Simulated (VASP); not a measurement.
# GaN: band edges, masses and strain, part 6 of 7

Aim: the gap of GaN, the masses at its band edges and their response to strain. The start is a computed cell from the Materials Project.

VASP 6.6.1, plane waves and PAW; the level of theory is named at each step.

So far, least gap on mesh and path (eV): step 3 (bands on a dense mesh, PBEsol) 1.68; step 5 (bands with spin-orbit coupling, PBEsol, spin-orbit coupling) 1.68; step 8 (bands on the mesh of the strain series, PBEsol) 1.68; step 10 (bands of the strained cell, strain hydrostatic -0.5 %, PBEsol) 1.78.

### 12. Bands of the strained cell, strain hydrostatic 0.5 %

Level of this step: PBEsol; plane waves and PAW (Ga_d, N) (VASP).

INCAR reads:

```
SYSTEM = GaN
PREC = Accurate
ENCUT = 520
EDIFF = 1E-06
NELM = 100
ISMEAR = 0
SIGMA = 0.02
LREAL = .FALSE.
ALGO = Normal
GGA = PS
NBANDS = 21
LORBIT = 11
LWAVE = .FALSE.
LCHARG = .FALSE.
KPAR = 4
ISIF = 2
```

POSCAR reads:

```
GaN
1.0
    0.0000000000      2.2647685050      2.2647685050
    2.2647685050      0.0000000000      2.2647685050
    2.2647685050      2.2647685050      0.0000000000
Ga N
1 1
Direct
    0.0000000000      0.0000000000      0.0000000000
    0.2500000000      0.2500000000      0.2500000000
```

KPOINTS reads:

```
Automatic mesh
0
Gamma
10 10 10
0 0 0
```

KPOINTS_OPT reads:

```
Line mode
16
Line-mode
Reciprocal
  0.00000000   0.00000000   0.00000000 GAMMA
  0.50000000   0.00000000   0.50000000 X

  0.50000000   0.00000000   0.50000000 X
  0.50000000   0.25000000   0.75000000 W

  0.50000000   0.25000000   0.75000000 W
  0.37500000   0.37500000   0.75000000 K

  0.37500000   0.37500000   0.75000000 K
  0.00000000   0.00000000   0.00000000 GAMMA

  0.00000000   0.00000000   0.00000000 GAMMA
  0.50000000   0.50000000   0.50000000 L

  0.50000000   0.50000000   0.50000000 L
  0.62500000   0.25000000   0.62500000 U

  0.62500000   0.25000000   0.62500000 U
  0.50000000   0.25000000   0.75000000 W

  0.50000000   0.25000000   0.75000000 W
  0.50000000   0.50000000   0.50000000 L

  0.50000000   0.50000000   0.50000000 L
  0.37500000   0.37500000   0.75000000 K

  0.62500000   0.25000000   0.62500000 U
  0.50000000   0.00000000   0.50000000 X
```

The projector-augmented-wave data sets are Ga_d and N (PBE family, release 64).

Run with:

```sh
$ mpirun -np 4 vasp_std
```

The program printed:

```text
[... set-up lines as in an earlier step ...]
 entering main loop
       N       E                     dE             d eps       ncg     rms          rms(c)
DAV:   1     0.103750374684E+03    0.10375E+03   -0.84305E+03  2411   0.154E+03
DAV:   2    -0.533133078474E+01   -0.10908E+03   -0.98592E+02  2040   0.331E+02
DAV:   3    -0.147691407307E+02   -0.94378E+01   -0.93366E+01  2272   0.699E+01
DAV:   4    -0.148966403116E+02   -0.12750E+00   -0.12745E+00  2244   0.866E+00
[...]
DAV:  10    -0.131180915922E+02   -0.23647E-03   -0.13053E-03  2239   0.257E-01    0.221E-01
DAV:  11    -0.131180456535E+02    0.45939E-04   -0.38198E-05  2606   0.617E-02    0.491E-02
DAV:  12    -0.131180450517E+02    0.60183E-06   -0.59314E-06  2325   0.192E-02
   1 F= -.13118045E+02 E0= -.13118045E+02  d E =-.482401E-54
 Start KPOINTS_OPT (optional k-point list driver)
k-point batch [1-47\160]
       N       E                     dE             ncg
DAV:   1     0.132789095130E+04   -0.30871E+05     2388
DAV:   2    -0.374320286290E+04   -0.50711E+04     2049
DAV:   3    -0.419022679509E+04   -0.44702E+03     2325
DAV:   4    -0.419639069498E+04   -0.61639E+01     2305
DAV:   5    -0.419643768217E+04   -0.46987E-01     2263
DAV:   6    -0.419643879999E+04   -0.11178E-02     2466
DAV:   7    -0.419643883330E+04   -0.33309E-04     2358
DAV:   8    -0.419643883420E+04   -0.89276E-06     1829
[...]
k-point batch [142-160\160]
       N       E                     dE             ncg
DAV:   1     0.224539339457E+05   -0.15163E+05      990
DAV:   2     0.203847883313E+05   -0.20691E+04      826
DAV:   3     0.202078933626E+05   -0.17689E+03      975
DAV:   4     0.202054296314E+05   -0.24637E+01      976
DAV:   5     0.202054109836E+05   -0.18648E-01      948
DAV:   6     0.202054105434E+05   -0.44024E-03     1037
DAV:   7     0.202054105312E+05   -0.12248E-04      928
DAV:   8     0.202054105308E+05   -0.35406E-06      765
```

Elapsed: 29 s, on 4 MPI ranks of AMD EPYC 7R43, shared host; peak memory 0.52 GiB.

From OUTCAR (step 12):

```text
  Total       -0.6084676     -0.6084676     -0.6084676      0.0000000      0.0000000     -0.0000000
  in kB      -41.9610719    -41.9610719    -41.9610719      0.0000000      0.0000000     -0.0000000
  external PRESSURE =     -41.9610719 kB  Pullay stress =       0.0000000 kB

 POSITION                                       TOTAL-FORCE (eV/Angst)
 -----------------------------------------------------------------------------------
      0.00000      0.00000      0.00000        -0.000000      0.000000     -0.000000
      1.13238      1.13238      1.13238         0.000000     -0.000000      0.000000
 -----------------------------------------------------------------------------------
    total drift:                                0.000001      0.000001      0.000001

  FREE ENERGIE OF THE ION-ELECTRON SYSTEM (eV)
  ---------------------------------------------------
  free  energy   TOTEN  =       -13.1180450517 eV

  energy  without entropy=      -13.1180450517  energy(sigma->0) =      -13.11804505

[... 2 parts as in an earlier step ...]

[... 1 further part left out ...]
[key lines of the parts left out:]
E-fermi :   5.1989
```

The run ends at a pressure of -4.20 GPa.

### 13. Strained cell, atoms relaxed, strain along x -0.5 %

INCAR: that of step 12 with these lines changed.

```diff
@@ -10,3 +10,3 @@
 GGA = PS
-NBANDS = 21
+NBANDS = 15
 LORBIT = 11
@@ -15,2 +15,5 @@
 KPAR = 4
+IBRION = 2
+NSW = 30
 ISIF = 2
+EDIFFG = -0.003
```

POSCAR reads:

```
GaN
1.0
    0.0000000000      2.2535010000      2.2535010000
    2.2422334950      0.0000000000      2.2535010000
    2.2422334950      2.2535010000      0.0000000000
Ga N
1 1
Direct
    0.0000000000      0.0000000000      0.0000000000
    0.2500000000      0.2500000000      0.2500000000
```

KPOINTS is that of step 12.

Run with:

```sh
$ mpirun -np 4 vasp_std
```

The program printed:

```text
[... set-up lines as in an earlier step ...]
 entering main loop
       N       E                     dE             d eps       ncg     rms          rms(c)
DAV:   1     0.762235248261E+02    0.76224E+02   -0.94793E+03  3460   0.214E+03
DAV:   2    -0.943983949974E+01   -0.85663E+02   -0.80218E+02  3529   0.324E+02
DAV:   3    -0.148700348602E+02   -0.54302E+01   -0.54065E+01  3459   0.719E+01
DAV:   4    -0.149364759280E+02   -0.66441E-01   -0.66426E-01  3864   0.849E+00
[...]
DAV:  11    -0.131241955552E+02    0.40540E-04   -0.14768E-04  4618   0.204E-01    0.457E-03
DAV:  12    -0.131241975714E+02   -0.20163E-05   -0.13726E-05  3599   0.428E-02    0.293E-03
DAV:  13    -0.131241975379E+02    0.33569E-07   -0.37615E-07  2335   0.727E-03
   1 F= -.13124198E+02 E0= -.13124198E+02  d E =-.131242E+02
[...]
reached required accuracy - stopping structural energy minimisation
```

Elapsed: 15 s, on 4 MPI ranks; peak memory 0.5 GiB.

From OUTCAR (step 13):

```text
  Total       -0.0108209     -0.0985881     -0.0985881      0.0000000      0.0000000      0.0000000
  in kB       -0.7612846     -6.9359956     -6.9359956      0.0000000      0.0000000      0.0000000
  external PRESSURE =      -4.8777586 kB  Pullay stress =       0.0000000 kB

 POSITION                                       TOTAL-FORCE (eV/Angst)
 -----------------------------------------------------------------------------------
      0.00000      0.00000      0.00000        -0.000000      0.000000     -0.000000
      1.12112      1.12675      1.12675         0.000000     -0.000000      0.000000
 -----------------------------------------------------------------------------------
    total drift:                                0.000001      0.000001      0.000001

  FREE ENERGIE OF THE ION-ELECTRON SYSTEM (eV)
  ---------------------------------------------------
  free  energy   TOTEN  =       -13.1241975379 eV

  energy  without entropy=      -13.1241975379  energy(sigma->0) =      -13.12419754

[... 1 part as in an earlier step ...]

[... 3 further parts left out ...]
[key lines of the parts left out:]
E-fermi :   5.3300
```

The run keeps the 8 symmetry operations of its start, so it cannot find a distortion of lower symmetry.

The forces vanish from the start, and no atom moves.

### 14. Bands of the strained cell, strain along x -0.5 %

INCAR: that of step 13 with these lines changed.

```diff
@@ -10,3 +10,3 @@
 GGA = PS
-NBANDS = 15
+NBANDS = 21
 LORBIT = 11
@@ -15,5 +15,2 @@
 KPAR = 4
-IBRION = 2
-NSW = 30
 ISIF = 2
-EDIFFG = -0.003
```

POSCAR is that of step 13.

KPOINTS is that of step 13.

KPOINTS_OPT reads:

```
Line mode
16
Line-mode
Reciprocal
  0.00000000   0.00000000   0.00000000 GAMMA
  0.50000000   0.00000000   0.50000000 X

  0.50000000   0.00000000   0.50000000 X
  0.75251888   0.25251888   0.50000000 Y

  0.75251888   0.25251888   0.50000000 Y
  0.75251888   0.37625944   0.37625944 S

  0.75251888   0.37625944   0.37625944 S
  0.00000000   0.00000000   0.00000000 GAMMA

  0.00000000   0.00000000   0.00000000 GAMMA
  0.00000000  -0.50000000  -0.50000000 Z

  0.00000000  -0.50000000  -0.50000000 Z
  0.24748112  -0.37625944  -0.37625944 S1

  0.24748112  -0.37625944  -0.37625944 S1
  0.50000000   0.00000000   0.00000000 N

  0.50000000   0.00000000   0.00000000 N
  0.50000000  -0.25000000   0.25000000 P

  0.50000000  -0.25000000   0.25000000 P
  0.24748112  -0.50000000  -0.25251888 Y1

  0.24748112  -0.50000000  -0.25251888 Y1
  0.00000000  -0.50000000  -0.50000000 Z

  0.50000000   0.00000000   0.50000000 X
  0.50000000  -0.25000000   0.25000000 P
```

Run with:

```sh
$ mpirun -np 4 vasp_std
```

The program printed:

```text
[... set-up lines as in an earlier step ...]
 entering main loop
       N       E                     dE             d eps       ncg     rms          rms(c)
DAV:   1     0.104318132987E+03    0.10432E+03   -0.84180E+03  5184   0.152E+03
DAV:   2    -0.529273388685E+01   -0.10961E+03   -0.99441E+02  4452   0.335E+02
DAV:   3    -0.148092057854E+02   -0.95165E+01   -0.94194E+01  4977   0.707E+01
DAV:   4    -0.149363865192E+02   -0.12718E+00   -0.12713E+00  4895   0.871E+00
[...]
DAV:  10    -0.131242322316E+02   -0.19701E-03   -0.11453E-03  4929   0.251E-01    0.188E-01
DAV:  11    -0.131241985463E+02    0.33685E-04   -0.35867E-05  5815   0.575E-02    0.383E-02
DAV:  12    -0.131241984412E+02    0.10502E-06   -0.43294E-06  4941   0.186E-02
   1 F= -.13124198E+02 E0= -.13124198E+02  d E =-.318264E-65
 Start KPOINTS_OPT (optional k-point list driver)
k-point batch [1-102\176]
       N       E                     dE             ncg
DAV:   1     0.333507306925E+04   -0.63396E+05     5122
DAV:   2    -0.770583541704E+04   -0.11041E+05     4494
DAV:   3    -0.863415542439E+04   -0.92832E+03     5000
DAV:   4    -0.864621402854E+04   -0.12059E+02     4959
DAV:   5    -0.864630922381E+04   -0.95195E-01     5024
DAV:   6    -0.864631158597E+04   -0.23622E-02     5223
DAV:   7    -0.864631165880E+04   -0.72836E-04     5193
DAV:   8    -0.864631166097E+04   -0.21699E-05     3894
DAV:   9    -0.864631166121E+04   -0.23379E-06     3298
k-point batch [103-176\176]
       N       E                     dE             ncg
DAV:   1     0.252737166179E+05   -0.56220E+05     3782
DAV:   2     0.171778560162E+05   -0.80959E+04     3133
DAV:   3     0.164938496954E+05   -0.68401E+03     3734
DAV:   4     0.164850324567E+05   -0.88172E+01     3604
DAV:   5     0.164849641333E+05   -0.68323E-01     3650
DAV:   6     0.164849623711E+05   -0.17622E-02     3751
DAV:   7     0.164849623110E+05   -0.60158E-04     3804
DAV:   8     0.164849623093E+05   -0.16948E-05     2984
DAV:   9     0.164849623091E+05   -0.19220E-06     2439
```

Elapsed: 30 s, on 4 MPI ranks; peak memory 0.62 GiB.

OUTCAR, selected parts (step 14):

```text
  Total       -0.0361912     -0.1239477     -0.1239477      0.0000000      0.0000000     -0.0000000
  in kB       -2.5461660     -8.7201227     -8.7201227      0.0000000      0.0000000     -0.0000000
  external PRESSURE =      -6.6621372 kB  Pullay stress =       0.0000000 kB

 POSITION                                       TOTAL-FORCE (eV/Angst)
 -----------------------------------------------------------------------------------
      0.00000      0.00000      0.00000         0.000000     -0.000000     -0.000000
      1.12112      1.12675      1.12675         0.000000      0.000000      0.000000
 -----------------------------------------------------------------------------------
    total drift:                                0.000001      0.000001      0.000001

  FREE ENERGIE OF THE ION-ELECTRON SYSTEM (eV)
  ---------------------------------------------------
  free  energy   TOTEN  =       -13.1241984412 eV

  energy  without entropy=      -13.1241984412  energy(sigma->0) =      -13.12419844

[... 1 part as in an earlier step ...]

[... 2 further parts left out ...]
[key lines of the parts left out:]
E-fermi :   5.4533
```

Electronic bands along the path, in eV, zero at the valence-band top; v1 is the highest filled band, c1 the lowest empty one:

```
    point     v3     v2     v1    c1     c2
        Γ  -0.02  -0.02   0.00  1.70  10.21
        X  -6.23  -2.75  -2.75  3.22   6.60
        Y  -5.78  -3.78  -3.74  6.10   8.38
        S  -5.94  -4.34  -2.26  4.82   7.79
        Γ  -0.02  -0.02   0.00  1.70  10.21
        Z  -6.18  -2.79  -2.79  3.19   6.52
       S1  -5.94  -4.34  -2.26  4.82   7.79
        N  -7.16  -1.02  -0.98  4.58   8.64
        P  -5.79  -3.78  -3.74  6.14   8.40
       Y1  -5.78  -3.78  -3.74  6.10   8.38
        Z  -6.18  -2.79  -2.79  3.19   6.52
jump to X  -6.23  -2.75  -2.75  3.22   6.60
        P  -5.79  -3.78  -3.74  6.14   8.40
```

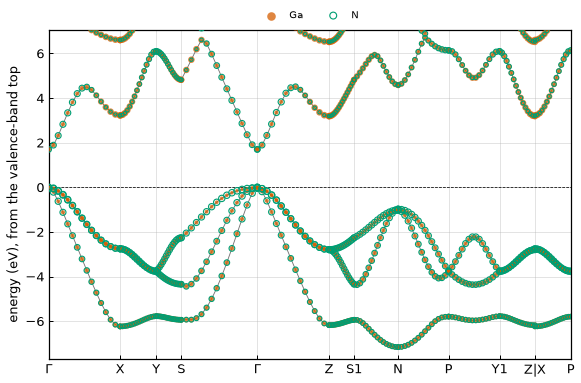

Electronic bands along the path; dots are coloured as in the legend, and their area grows with the weight.

Between step 8 and this run (strain along x -0.5 %) the value for the least gap on mesh and path moves from 1.68 eV to 1.70 eV.

### 15. Strained cell, atoms relaxed, strain along x 0.5 %

INCAR: that of step 14 with these lines changed.

```diff
@@ -10,3 +10,3 @@
 GGA = PS
-NBANDS = 21
+NBANDS = 15
 LORBIT = 11
@@ -15,2 +15,5 @@
 KPAR = 4
+IBRION = 2
+NSW = 30
 ISIF = 2
+EDIFFG = -0.003
```

POSCAR reads:

```
GaN
1.0
    0.0000000000      2.2535010000      2.2535010000
    2.2647685050      0.0000000000      2.2535010000
    2.2647685050      2.2535010000      0.0000000000
Ga N
1 1
Direct
    0.0000000000      0.0000000000      0.0000000000
    0.2500000000      0.2500000000      0.2500000000
```

KPOINTS is that of step 14.

Run with:

```sh
$ mpirun -np 4 vasp_std
```

The program printed:

```text
[... set-up lines as in an earlier step ...]
 entering main loop
       N       E                     dE             d eps       ncg     rms          rms(c)
DAV:   1     0.858721372974E+02    0.85872E+02   -0.95064E+03  3313   0.215E+03
DAV:   2    -0.835992881870E+01   -0.94232E+02   -0.88294E+02  3529   0.347E+02
DAV:   3    -0.148346164514E+02   -0.64747E+01   -0.64447E+01  3340   0.775E+01
DAV:   4    -0.149175113294E+02   -0.82895E-01   -0.82879E-01  4035   0.954E+00
[...]
DAV:  11    -0.131223235695E+02    0.42344E-04   -0.14650E-04  4604   0.210E-01    0.637E-03
DAV:  12    -0.131223254578E+02   -0.18883E-05   -0.13975E-05  3564   0.425E-02    0.146E-03
DAV:  13    -0.131223254591E+02   -0.13338E-08   -0.35983E-07  2307   0.730E-03
   1 F= -.13122325E+02 E0= -.13122325E+02  d E =-.131223E+02
[...]
reached required accuracy - stopping structural energy minimisation
```

It took 13 s on 4 MPI ranks; peak memory 0.52 GiB.

OUTCAR, selected parts (step 15):

```text
  Total       -0.3912276     -0.3003595     -0.3003595      0.0000000      0.0000000      0.0000000
  in kB      -27.2502639    -20.9210110    -20.9210110      0.0000000      0.0000000      0.0000000
  external PRESSURE =     -23.0307619 kB  Pullay stress =       0.0000000 kB

 POSITION                                       TOTAL-FORCE (eV/Angst)
 -----------------------------------------------------------------------------------
      0.00000      0.00000      0.00000         0.000000      0.000000      0.000000
      1.13238      1.12675      1.12675        -0.000000     -0.000000     -0.000000
 -----------------------------------------------------------------------------------
    total drift:                                0.000001      0.000001      0.000001

  FREE ENERGIE OF THE ION-ELECTRON SYSTEM (eV)
  ---------------------------------------------------
  free  energy   TOTEN  =       -13.1223254591 eV

  energy  without entropy=      -13.1223254591  energy(sigma->0) =      -13.12232546

[... 2 parts as in an earlier step ...]

[... 2 further parts left out ...]
[key lines of the parts left out:]
E-fermi :   5.1926
```

The forces vanish from the start, and no atom moves.

### 16. Bands of the strained cell, strain along x 0.5 %

INCAR: that of step 15 with these lines changed.

```diff
@@ -10,3 +10,3 @@
 GGA = PS
-NBANDS = 15
+NBANDS = 21
 LORBIT = 11
@@ -15,5 +15,2 @@
 KPAR = 4
-IBRION = 2
-NSW = 30
 ISIF = 2
-EDIFFG = -0.003
```

POSCAR is that of step 15.

KPOINTS is that of step 15.

KPOINTS_OPT reads:

```
Line mode
16
Line-mode
Reciprocal
  0.00000000   0.00000000   0.00000000 GAMMA
 -0.50000000  -0.50000000   0.00000000 X

 -0.50000000  -0.50000000   0.00000000 X
 -0.74751863  -0.50000000  -0.24751863 Y

 -0.74751863  -0.50000000  -0.24751863 Y
 -0.74751863  -0.37375931  -0.37375931 S

 -0.74751863  -0.37375931  -0.37375931 S
  0.00000000   0.00000000   0.00000000 GAMMA

  0.00000000   0.00000000   0.00000000 GAMMA
  0.00000000   0.50000000   0.50000000 Z

  0.00000000   0.50000000   0.50000000 Z
 -0.25248137   0.37375931   0.37375931 S1

 -0.25248137   0.37375931   0.37375931 S1
 -0.50000000   0.00000000   0.00000000 N

 -0.50000000   0.00000000   0.00000000 N
 -0.50000000  -0.25000000   0.25000000 P

 -0.50000000  -0.25000000   0.25000000 P
 -0.25248137   0.24751863   0.50000000 Y1

 -0.25248137   0.24751863   0.50000000 Y1
  0.00000000   0.50000000   0.50000000 Z

 -0.50000000  -0.50000000   0.00000000 X
 -0.50000000  -0.25000000   0.25000000 P
```

Run with:

```sh
$ mpirun -np 4 vasp_std
```

The program printed:

```text
[... set-up lines as in an earlier step ...]
 entering main loop
       N       E                     dE             d eps       ncg     rms          rms(c)
DAV:   1     0.102056073574E+03    0.10206E+03   -0.83619E+03  5119   0.151E+03
DAV:   2    -0.549729155975E+01   -0.10755E+03   -0.97479E+02  4413   0.327E+02
DAV:   3    -0.147942939531E+02   -0.92970E+01   -0.91991E+01  4967   0.699E+01
DAV:   4    -0.149175061256E+02   -0.12321E+00   -0.12316E+00  4916   0.852E+00
[...]
DAV:  10    -0.131223661498E+02   -0.21765E-03   -0.12301E-03  4929   0.254E-01    0.205E-01
DAV:  11    -0.131223267197E+02    0.39430E-04   -0.36729E-05  5732   0.599E-02    0.439E-02
DAV:  12    -0.131223264713E+02    0.24842E-06   -0.54261E-06  5036   0.195E-02
   1 F= -.13122326E+02 E0= -.13122326E+02  d E =-.702286E-61
 Start KPOINTS_OPT (optional k-point list driver)
k-point batch [1-102\176]
       N       E                     dE             ncg
DAV:   1     0.307752895365E+04   -0.61982E+05     5178
DAV:   2    -0.786318219583E+04   -0.10941E+05     4524
DAV:   3    -0.880344972094E+04   -0.94027E+03     4999
DAV:   4    -0.881602479642E+04   -0.12575E+02     4899
DAV:   5    -0.881612443638E+04   -0.99640E-01     5057
DAV:   6    -0.881612674895E+04   -0.23126E-02     5142
DAV:   7    -0.881612682216E+04   -0.73215E-04     5146
DAV:   8    -0.881612682434E+04   -0.21749E-05     4001
DAV:   9    -0.881612682460E+04   -0.25873E-06     3304
k-point batch [103-176\176]
       N       E                     dE             ncg
DAV:   1     0.253993063102E+05   -0.58188E+05     3779
DAV:   2     0.174981215282E+05   -0.79012E+04     3181
DAV:   3     0.168441746220E+05   -0.65395E+03     3762
DAV:   4     0.168356574691E+05   -0.85172E+01     3628
DAV:   5     0.168355882991E+05   -0.69170E-01     3595
DAV:   6     0.168355864802E+05   -0.18189E-02     3873
DAV:   7     0.168355864226E+05   -0.57683E-04     3760
DAV:   8     0.168355864209E+05   -0.16658E-05     2997
DAV:   9     0.168355864207E+05   -0.20894E-06     2391
```

It took 31 s on 4 MPI ranks; peak memory 0.63 GiB.

OUTCAR, selected parts (step 16):

```text
  Total       -0.4161249     -0.3252611     -0.3252611      0.0000000      0.0000000      0.0000000
  in kB      -28.9844463    -22.6554896    -22.6554896      0.0000000      0.0000000      0.0000000
  external PRESSURE =     -24.7651418 kB  Pullay stress =       0.0000000 kB

 POSITION                                       TOTAL-FORCE (eV/Angst)
 -----------------------------------------------------------------------------------
      0.00000      0.00000      0.00000         0.000000     -0.000000     -0.000000
      1.13238      1.12675      1.12675        -0.000000      0.000000      0.000000
 -----------------------------------------------------------------------------------
    total drift:                                0.000001      0.000001      0.000001

  FREE ENERGIE OF THE ION-ELECTRON SYSTEM (eV)
  ---------------------------------------------------
  free  energy   TOTEN  =       -13.1223264713 eV

  energy  without entropy=      -13.1223264713  energy(sigma->0) =      -13.12232647

[... 2 parts as in an earlier step ...]

[... 1 further part left out ...]
[key lines of the parts left out:]
E-fermi :   5.3283
```

Within 0.02 Å the cell has space group F-43m; at a tight tolerance a small distortion makes it I-4m2.

### 17. Deformation of the gap

This step: gap under strain, PBEsol; plane waves and PAW (VASP 6.6.1).

The slopes are differences of the gaps above.

This step runs nothing: it gathers the runs above.

Linear strain along the axis, or along all three; slopes differ where strain splits an edge or moves it to another point. Gap under strain:

```
     strain  gap at -0.5 % (eV)  gap unstrained (eV)  gap at +0.5 % (eV)  slope under compression (eV per unit strain)  slope under tension (eV per unit strain)
hydrostatic                1.78                1.683               1.588                                        -19.26                                    -19.12
    along x                 1.7                1.683               1.643                                         -3.28                                     -7.98
```

[end of part 6 of 7]

[Lines on the potential files, build, host, timing and source positions are cut from VASP's logs without a mark.]

[Logs are printed without paths, hosts, clocks, repeated set-up lines and the standing remarks that a program may print on its own settings, such as how far it seeks lower states.]

[Hosts, paths, dates, database ids (printed as entryN), source tags and the programs' standing remarks are cut or masked in the printed files.]

[In band tables of VASP the shares of atoms and orbitals are scaled to a sum of 1 inside the atoms' spheres.]
